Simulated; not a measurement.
# Run report: CH4B2FGa, molecular dynamics (part 1 of 2)

System: CH4B2FGa.
Method: RKS r2SCAN/6-31G*.

The geometry comes from this level: PBE0-D4/def2-TZVP.

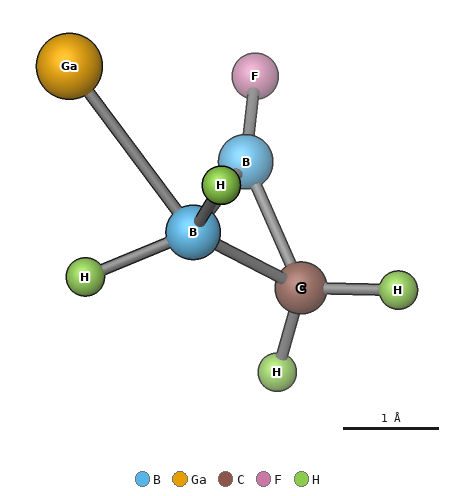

The starting structure (ball-and-stick view, seen at a tilt). Sticks mark near contacts. Bond lengths as drawn: B–B 1.70 Å, B–C 1.51 to 1.62 Å, B–F 1.32 Å, B–Ga 2.19 Å, B–H 1.23 Å and C–H 1.09 Å.

## Input
```yaml
crystal:
  periodic: [false, false, false]
  atoms:
    - {symbol: B, position_ang: [0.044961, 0.209169, 0.717988]}
    - {symbol: Ga, position_ang: [-1.339671, 1.900967, 0.679015]}
    - {symbol: C, position_ang: [0.648741, -0.898137, -0.302185]}
    - {symbol: B, position_ang: [-0.324359, 0.070686, -0.934574]}
    - {symbol: F, position_ang: [-0.885789, 0.342647, -2.097084]}
    - {symbol: H, position_ang: [0.720011, 1.161387, 1.098105]}
    - {symbol: H, position_ang: [-0.814754, -0.084450, 1.543581]}
    - {symbol: H, position_ang: [0.336114, -1.931363, -0.161759]}
    - {symbol: H, position_ang: [1.703245, -0.817207, -0.560188]}
basis:
  gaussian: {orbitals: "6-31G*"}
hamiltonian: {xc: {name: r2SCAN}}
md: {timestep: 1 fs, n_steps: 20, ensemble: nvt_nose_hoover, temperature: 500, initial_velocities: maxwell_boltzmann, seed: 578}
```

Machine: 4 threads of Arm Neoverse V1, 23 GiB of memory available, shared host.

Launch command:
```bash
dft run in.yaml --threads 4 --pin off --events-out ev --progress --plain --max-ram 10444MiB
```

## Output
```
Functional definition: r2SCAN
  name "r2SCAN"
  cite "Furness, Kaplan, Ning, Perdew & Sun, J. Phys. Chem. Lett. 11, 8208 (2020) doi:10.1021/acs.jpclett.0c02405"
  cite "Furness, Kaplan, Ning, Perdew & Sun, J. Phys. Chem. Lett. 11, 9248 (2020) doi:10.1021/acs.jpclett.0c03077"
  parent r2scan
  parameter k0 = 0.174
  parameter k1 = 0.065
  parameter a1 = 4.9479
  exchange = r2scan_x(k0 = k0, k1 = k1, a1 = a1)
  correlation = r2scan_c
1141 factors; their error is unknown
mean field evaluation 1: about -57531.5774 eV, gradient 5.6e1 eV
mean field evaluation 2: about -57464.2226 eV, gradient 1.2e2 eV
mean field evaluation 4: about -57539.0600 eV, gradient 1.2e1 eV
mean field evaluation 8: about -57539.3431 eV, gradient 5.7e-2 eV
mean field evaluation 16: about -57539.2811 eV, gradient 1.2e-4 eV
mean field -57539.28114383 eV, -2114.5295805101 hartree, gradient 1.2e-5 eV, S^2 0.000000; 0 other end points of the search recorded, 0 dependent functions left out
the calculation of the forces begins
reference -57539.28115511 eV, -2114.5295809249 hartree; 30, 30 occupied and 73, 73 virtual orbitals, 1141 factors
md step     0: t =     0.00 fs  T =   500.0 K  F+E_penalty+E_count = -57539.28114383 eV  E_kin = 0.452410 eV  conserved = -57538.82873383 eV  (30 SCF iters)
these checks for a lower state are left out or cut short: starts, cluster_reference, orbital_swaps, neighbouring_geometries, increment
1141 factors; their error is unknown
mean field -57539.25184548 eV, -2114.5285038156 hartree, gradient 1.0e-5 eV, S^2 0.000000; 0 other end points of the search recorded, 0 dependent functions left out
[... from here on the field's lines of each further geometry are left out, up to the last ...]
md step     1: t =     1.00 fs  T =   468.9 K  F+E_penalty+E_count = -57539.25184548 eV  E_kin = 0.424245 eV  conserved = -57538.82760162 eV  (32 SCF iters)
md step     2: t =     2.00 fs  T =   391.8 K  F+E_penalty+E_count = -57539.17980194 eV  E_kin = 0.354522 eV  conserved = -57538.82528639 eV  (31 SCF iters)
md step     3: t =     3.00 fs  T =   305.5 K  F+E_penalty+E_count = -57539.09989933 eV  E_kin = 0.276421 eV  conserved = -57538.82350367 eV  (32 SCF iters)
md step     4: t =     4.00 fs  T =   239.8 K  F+E_penalty+E_count = -57539.03994493 eV  E_kin = 0.216994 eV  conserved = -57538.82300914 eV  (31 SCF iters)
md step     5: t =     5.00 fs  T =   203.9 K  F+E_penalty+E_count = -57539.00800172 eV  E_kin = 0.184457 eV  conserved = -57538.82365061 eV  (31 SCF iters)
md step     6: t =     6.00 fs  T =   188.8 K  F+E_penalty+E_count = -57538.99505422 eV  E_kin = 0.170805 eV  conserved = -57538.82441850 eV  (32 SCF iters)
md step     7: t =     7.00 fs  T =   184.7 K  F+E_penalty+E_count = -57538.99097469 eV  E_kin = 0.167099 eV  conserved = -57538.82412614 eV  (32 SCF iters)
md step     8: t =     8.00 fs  T =   196.4 K  F+E_penalty+E_count = -57539.00075925 eV  E_kin = 0.177745 eV  conserved = -57538.82336912 eV  (32 SCF iters)
md step     9: t =     9.00 fs  T =   233.3 K  F+E_penalty+E_count = -57539.03465628 eV  E_kin = 0.211119 eV  conserved = -57538.82403473 eV  (32 SCF iters)
md step    10: t =    10.00 fs  T =   285.4 K  F+E_penalty+E_count = -57539.08306505 eV  E_kin = 0.258194 eV  conserved = -57538.82556496 eV  (32 SCF iters)
md step    11: t =    11.00 fs  T =   329.5 K  F+E_penalty+E_count = -57539.12352024 eV  E_kin = 0.298136 eV  conserved = -57538.82633434 eV  (32 SCF iters)
md step    12: t =    12.00 fs  T =   351.4 K  F+E_penalty+E_count = -57539.14314396 eV  E_kin = 0.317942 eV  conserved = -57538.82645789 eV  (31 SCF iters)
md step    13: t =    13.00 fs  T =   348.0 K  F+E_penalty+E_count = -57539.13956870 eV  E_kin = 0.314867 eV  conserved = -57538.82629119 eV  (32 SCF iters)
md step    14: t =    14.00 fs  T =   322.4 K  F+E_penalty+E_count = -57539.11564958 eV  E_kin = 0.291746 eV  conserved = -57538.82583162 eV  (31 SCF iters)
md step    15: t =    15.00 fs  T =   281.7 K  F+E_penalty+E_count = -57539.07805655 eV  E_kin = 0.254922 eV  conserved = -57538.82538725 eV  (31 SCF iters)
md step    16: t =    16.00 fs  T =   232.5 K  F+E_penalty+E_count = -57539.03297993 eV  E_kin = 0.210345 eV  conserved = -57538.82518510 eV  (31 SCF iters)
md step    17: t =    17.00 fs  T =   179.2 K  F+E_penalty+E_count = -57538.98397341 eV  E_kin = 0.162113 eV  conserved = -57538.82466794 eV  (32 SCF iters)
md step    18: t =    18.00 fs  T =   133.0 K  F+E_penalty+E_count = -57538.94050941 eV  E_kin = 0.120360 eV  conserved = -57538.82317132 eV  (32 SCF iters)
md step    19: t =    19.00 fs  T =   118.2 K  F+E_penalty+E_count = -57538.92563714 eV  E_kin = 0.106923 eV  conserved = -57538.82192575 eV  (31 SCF iters)
the calculation of the forces begins
reference -57538.95667193 eV, -2114.5176563877 hartree; 30, 30 occupied and 73, 73 virtual orbitals, 1141 factors
1141 factors; their error is unknown
mean field evaluation 192: about -57538.9567 eV, gradient 9.9e-4 eV
mean field -57538.95666046 eV, -2114.5176559664 hartree, gradient 1.8e-5 eV, S^2 0.000000; 1 other end points of the search recorded, 0 dependent functions left out
the calculation of the forces begins
reference -57538.95667193 eV, -2114.5176563877 hartree; 30, 30 occupied and 73, 73 virtual orbitals, 1141 factors
md step    20: t =    20.00 fs  T =   151.4 K  F+E_penalty+E_count = -57538.95666046 eV  E_kin = 0.136991 eV  conserved = -57538.82310337 eV  (31 SCF iters)
```

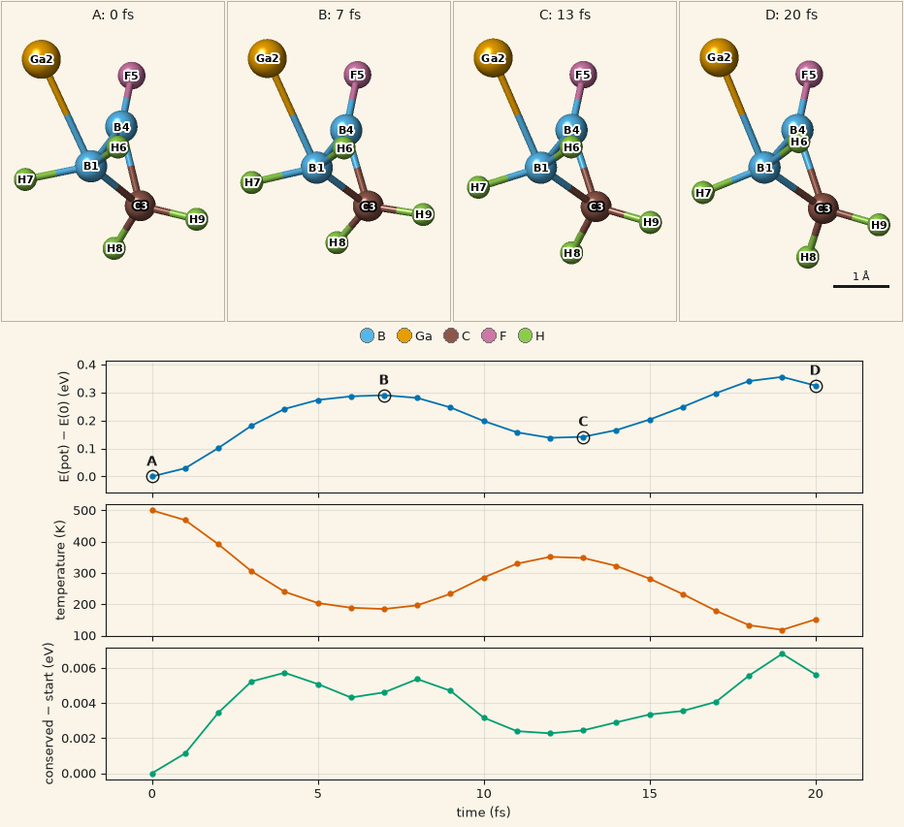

Frames of the molecular dynamics (ball-and-stick, seen at a tilt) above the curves, on which the letters mark them. The trajectory kept here has 21 frames over 20 fs. The temperature starts at 500 K, ranges from 118 to 500 K and averages 248 K over the second half. The potential energy ends 0.324 eV above its first value. The conserved quantity stays within 0.0068 eV. After an unweighted best fit of the last frame on the first, the root-mean-square displacement is 0.13 Å.

```
Total energy: -57538.95667193 eV, -2114.5176563877 hartree
Atom 0 at    -0.033099     0.143753     0.731304 Å, force     0.969871     0.025497    -0.435233 eV/Å
Atom 1 at    -1.346603     1.928024     0.680647 Å, force     0.156490    -0.428483    -0.032318 eV/Å
Atom 2 at     0.751502    -0.928727    -0.330481 Å, force    -0.724434     1.233303    -0.223545 eV/Å
Atom 3 at    -0.357081    -0.033972    -0.947745 Å, force     1.008062    -0.491966     0.909558 eV/Å
Atom 4 at    -0.890507     0.373227    -2.084210 Å, force    -0.102578    -0.051706    -0.344851 eV/Å
Atom 5 at     0.684634     1.183442     0.950546 Å, force    -0.530493    -0.479855     0.132608 eV/Å
Atom 6 at    -0.696407    -0.252661     1.687197 Å, force     0.086790     0.262067    -0.212876 eV/Å
Atom 7 at     0.672565    -1.979324    -0.189496 Å, force    -1.121434    -1.132936     0.401996 eV/Å
Atom 8 at     1.815836    -0.882591    -0.548444 Å, force     0.257726     1.064079    -0.195339 eV/Å
Dipole moment:    -0.067976     0.049049    -0.055438 e Å
```

## Trajectory as extended XYZ (Å, eV, eV/Å), 21 frames, from step=0 to step=20
```
9
Properties=species:S:1:pos:R:3:forces:R:3 step=0 time_fs=0.0 energy=-57539.28114 temperature=500.0
B     0.0450    0.2092    0.7180   -0.0835   0.1483   0.1207
Ga   -1.3397    1.9010    0.6790    0.0951  -0.1269  -0.0265
C     0.6487   -0.8981   -0.3022    0.0609  -0.0725   0.0163
B    -0.3244    0.0707   -0.9346   -0.0355   0.1032   0.1460
F    -0.8858    0.3426   -2.0971   -0.1736   0.0744  -0.3810
H     0.7200    1.1614    1.0981    0.0441   0.0470   0.0427
H    -0.8148   -0.0844    1.5436   -0.0348  -0.0206   0.0676
H     0.3361   -1.9314   -0.1618   -0.0265  -0.1505   0.0332
H     1.7032   -0.8172   -0.5602    0.1538  -0.0024  -0.0190
9
Properties=species:S:1:pos:R:3:forces:R:3 step=1 time_fs=1.0 energy=-57539.25184 temperature=468.9
B     0.0439    0.1991    0.7122   -0.0714   0.6471   0.5557
Ga   -1.3403    1.9029    0.6791    0.1412  -0.1916  -0.0286
C     0.6548   -0.8949   -0.3047   -0.2222  -0.8172   0.1892
B    -0.3234    0.0562   -0.9312   -0.3093   0.4980  -0.2614
F    -0.8861    0.3453   -2.0964   -0.0650  -0.0329  -0.1566
H     0.7295    1.1703    1.1028   -0.1938  -0.2669  -0.1223
H    -0.8101   -0.0849    1.5558    0.0458  -0.0239  -0.0133
H     0.2985   -1.9372   -0.1593    0.4548   0.4482  -0.1052
H     1.7069   -0.7757   -0.5457    0.2199  -0.2609  -0.0575
9
Properties=species:S:1:pos:R:3:forces:R:3 step=2 time_fs=2.0 energy=-57539.17980 temperature=391.8
B     0.0427    0.1897    0.7069   -0.1035   1.0476   0.9420
Ga   -1.3410    1.9047    0.6793    0.1826  -0.2524  -0.0303
C     0.6606   -0.8924   -0.3070   -0.3436  -1.3128   0.2996
B    -0.3227    0.0421   -0.9281   -0.5637   0.8675  -0.6418
F    -0.8864    0.3480   -2.0958    0.0363  -0.1390   0.0513
H     0.7371    1.1766    1.1063   -0.3691  -0.4941  -0.2517
H    -0.8050   -0.0856    1.5680    0.1173  -0.0296  -0.0915
H     0.2653   -1.9387   -0.1579    0.8588   0.8124  -0.2016
H     1.7127   -0.7366   -0.5318    0.1850  -0.4997  -0.0759
9
Properties=species:S:1:pos:R:3:forces:R:3 step=3 time_fs=3.0 energy=-57539.09990 temperature=305.5
B     0.0414    0.1811    0.7025   -0.1708   1.3295   1.2398
Ga   -1.3416    1.9065    0.6794    0.2174  -0.3088  -0.0322
C     0.6662   -0.8909   -0.3091   -0.2858  -1.4807   0.3381
B    -0.3225    0.0288   -0.9255   -0.7704   1.1917  -0.9578
F    -0.8866    0.3506   -2.0952    0.1210  -0.2366   0.2237
H     0.7411    1.1782    1.1074   -0.4673  -0.6177  -0.3365
H    -0.7988   -0.0865    1.5792    0.1642  -0.0426  -0.1524
H     0.2402   -1.9324   -0.1583    1.1261   0.8765  -0.2416
H     1.7203   -0.7024   -0.5187    0.0656  -0.7113  -0.0812
9
Properties=species:S:1:pos:R:3:forces:R:3 step=4 time_fs=4.0 energy=-57539.03994 temperature=239.8
B     0.0400    0.1738    0.6991   -0.2599   1.4870   1.4214
Ga   -1.3421    1.9083    0.6795    0.2442  -0.3603  -0.0349
C     0.6715   -0.8906   -0.3109   -0.0977  -1.3174   0.3134
B    -0.3231    0.0165   -0.9238   -0.9069   1.4544  -1.1798
F    -0.8869    0.3531   -2.0944    0.1824  -0.3195   0.3477
H     0.7407    1.1738    1.1052   -0.4857  -0.6360  -0.3741
H    -0.7910   -0.0879    1.5890    0.1769  -0.0655  -0.1853
H     0.2260   -1.9178   -0.1611    1.2289   0.6407  -0.2228
H     1.7285   -0.6749   -0.5063   -0.0823  -0.8834  -0.0854
9
Properties=species:S:1:pos:R:3:forces:R:3 step=5 time_fs=5.0 energy=-57539.00800 temperature=203.9
B     0.0383    0.1678    0.6971   -0.3628   1.5155   1.4701
Ga   -1.3427    1.9100    0.6796    0.2624  -0.4062  -0.0385
C     0.6768   -0.8914   -0.3125    0.1512  -0.8504   0.2382
B    -0.3244    0.0056   -0.9232   -0.9589   1.6428  -1.2897
F    -0.8870    0.3554   -2.0935    0.2164  -0.3827   0.4162
H     0.7357    1.1634    1.0995   -0.4246  -0.5500  -0.3641
H    -0.7816   -0.0899    1.5970    0.1523  -0.0982  -0.1844
H     0.2235   -1.8970   -0.1661    1.1568   0.1280  -0.1491
H     1.7359   -0.6559   -0.4947   -0.1927  -0.9989  -0.0988
```

The run behind this (9 atoms in its input) took 43 s on 4 threads of Arm Neoverse V1. The machine was shared with other jobs. The program was a development build.
